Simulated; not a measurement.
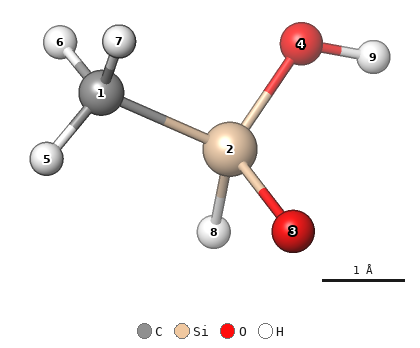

The structure as given in the input (ball-and-stick view, seen at a tilt; atoms are numbered from 1 in the order of the input). Bond lengths as drawn: C–H 1.09 Å, C–Si 1.85 Å, H–O 0.96 Å, H–Si 1.50 Å and O–Si 1.64 to 1.65 Å.

Single-point calculation, with input and output: CH5O2Si

System: CH5O2Si, multiplicity 2, SMILES C[SiH]([O])O.
Method: UKS wB97M-V/def2-QZVPP.

The geometry comes from this level: PBE0-D4/def2-TZVP.

### Input
```yaml
crystal:
  periodic: [false, false, false]
  atoms:
    - {symbol: C, position_ang: [0.244356, 1.230468, -0.090278]}
    - {symbol: Si, position_ang: [-0.272069, -0.516141, 0.245179]}
    - {symbol: O, position_ang: [0.027694, -0.967482, 1.805052]}
    - {symbol: O, position_ang: [0.447190, -1.433417, -0.906313]}
    - {symbol: H, position_ang: [-0.251138, 1.915089, 0.599469]}
    - {symbol: H, position_ang: [-0.014581, 1.504557, -1.115110]}
    - {symbol: H, position_ang: [1.325009, 1.334108, 0.027468]}
    - {symbol: H, position_ang: [-1.754218, -0.729272, 0.277110]}
    - {symbol: H, position_ang: [0.336356, -2.384209, -0.859574]}
basis:
  gaussian: {orbitals: "def2-QZVPP.json"}
magnetization: {spin_polarized: true, initial_magnetization: 1}
hamiltonian: {xc: {name: wB97M-V}}
output: {orbitals: {seedname: orbitals}}
```

Run on 4 threads of AMD EPYC, 23 GiB of memory available, shared host.

Command:
```bash
dft run in.yaml --threads 4 --pin off --events-out ev --progress --plain --max-ram 10444MiB
```

### Log
```
Functional definition: wB97M-V
  name "wB97M-V"
  cite "Mardirossian & Head-Gordon, J. Chem. Phys. 144, 214110 (2016) doi:10.1063/1.4952647"
  cite "Becke, J. Chem. Phys. 107, 8554 (1997) doi:10.1063/1.475007"
  cite "Vydrov & Van Voorhis, J. Chem. Phys. 133, 244103 (2010) doi:10.1063/1.3521275"
  # Of w^i u^j: cxij and so on, Table III.
  parameter omega = 0.3/bohr
  parameter cx = 0.15
  parameter cx01 = 1.007
  parameter cx10 = 0.259
  parameter css00 = 0.443
  parameter css04 = -1.437
  parameter css10 = -4.535
  parameter css20 = -3.390
  parameter css43 = 4.278
  parameter cos00 = 1.000
  parameter cos10 = 1.358
  parameter cos20 = 2.924
  parameter cos21 = -8.812
  parameter cos60 = -1.390
  parameter cos61 = 9.142
  parameter b = 6.0
  parameter c = 0.01
  gx(w, u) = 1 - cx + cx01*u + cx10*w
  gss(w, u) = css00 + css04*u^4 + css10*w + css20*w^2 + css43*w^4*u^3
  gos(w, u) = cos00 + cos10*w + (cos20 + cos21*u)*w^2 + (cos60 + cos61*u)*w^6
  exchange = spin_sum(e_x_unif_sr(omega)*gx(b97_w, b97_u_x)) + cx*exact_x_sr(omega) + exact_x_lr(omega)
  correlation = spin_sum(e_c_pw_mod_same_spin*gss(b97_w, b97_u_same))
      + integral(e_c_pw_mod_opposite_spin*gos(b97_w_opposite, b97_u_opposite)) + vv10(b, c)
1206 factors; their error is unknown
313 factors; integrals over basis functions are off by at most 9.4e-6 eV
mean field evaluation 1: about -13081.1053 eV, gradient 5.1e1 eV
mean field evaluation 2: about -13076.7046 eV, gradient 6.4e1 eV
mean field evaluation 4: about -13091.2147 eV, gradient 5.4e0 eV
mean field evaluation 8: about -13091.5355 eV, gradient 2.0e-1 eV
mean field evaluation 16: about -13091.5430 eV, gradient 8.1e-3 eV
mean field evaluation 32: about -13091.5430 eV, gradient 4.5e-5 eV
mean field -13091.54302328 eV, -481.1053323391 hartree, gradient 1.2e-5 eV, S^2 0.754382; 2 other end points of the search recorded, 0 dependent functions left out
reference -13091.54308027 eV, -481.1053344334 hartree; 21, 20 occupied and 370, 371 virtual orbitals, 1206 factors
Total energy: -13091.54308027 eV, -481.1053344334 hartree
```

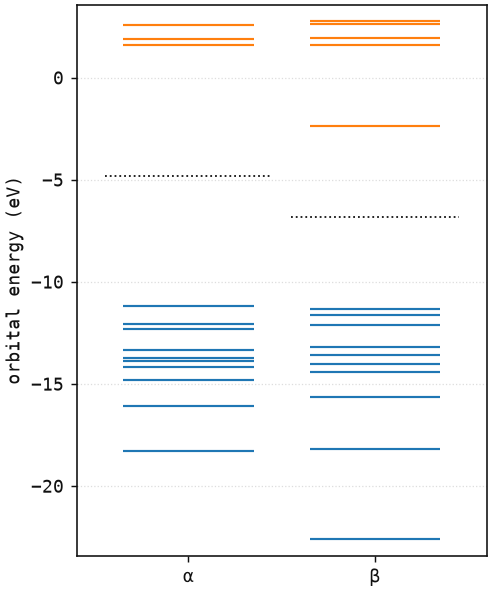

Orbital energies near the frontier for α and β spins; the dotted line parts filled from empty levels, and levels within 0.02 eV of each other stand side by side. α: highest filled −11.21 eV, lowest empty 1.58 eV, 12.79 eV apart; β: highest filled −11.32 eV, lowest empty −2.36 eV, 8.96 eV apart.

### Summary

```csv
quantity,value
outcome,converged
total energy,−13091.5431 eV
⟨S²⟩,0.754
SCF solution under orbital rotations,stable
HOMO (either spin),−11.21 eV
LUMO (either spin),−2.36 eV
wall time,40 s (CPU time 2.6 min)
peak memory,2.3 GiB
```
